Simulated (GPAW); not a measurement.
# XANES of MoSe₂ at the Se K edge

MoSe₂ (space group R3m, No. 160), a = 3.292 Å and c = 19.392 Å. Nearest to the absorbing atom are three Mo at 2.49 Å. GPAW gave the spectrum, with LDA and dipole transitions into the empty bands. One of the 9 atoms of the repeated cell carries a full core hole. Each line is drawn as a Gaussian of 2.33 eV full width that widens to 3.5 eV at 25 eV.

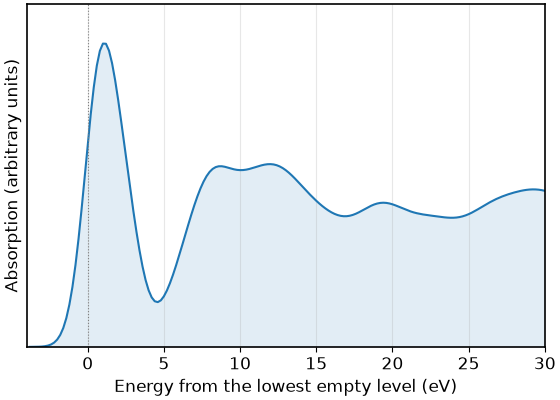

Since the electron starts in a 1s level, only empty states of p character at the Se atom show. The strongest maximum lies 1.1 eV above the lowest empty level; further maxima stand at 8.7 eV, 11.9 eV, 19.4 eV and 29.2 eV (59 %, 60 %, 47 % and 52 % of its height). It climbs through half its greatest height at −0.3 eV. The cell is small for a core hole: its images are 5.7 Å away. The crystal has two inequivalent Se sites; this is the curve of one of them, while a measurement adds them all. This is not the usual form of MoSe₂, which has the space group P6₃/mmc.

Unless a measurement is named, the values are calculated.

Wall times of the underlying runs (GPAW, LDA, MoSe2, cutoff 430 eV), all on 4 MPI ranks of Arm Neoverse V2, shared host:

| run | atoms | k-mesh | spectrum's k-mesh | empty bands | core hole | wall time |
| --- | --- | --- | --- | --- | --- | --- |
| SCF | 3 | 9×9×9 | – | – | – | 78 s |
| core-level spectrum | 9 | 4×4×3 | 5×5×4 | 126 | FCH | 2.6 min |
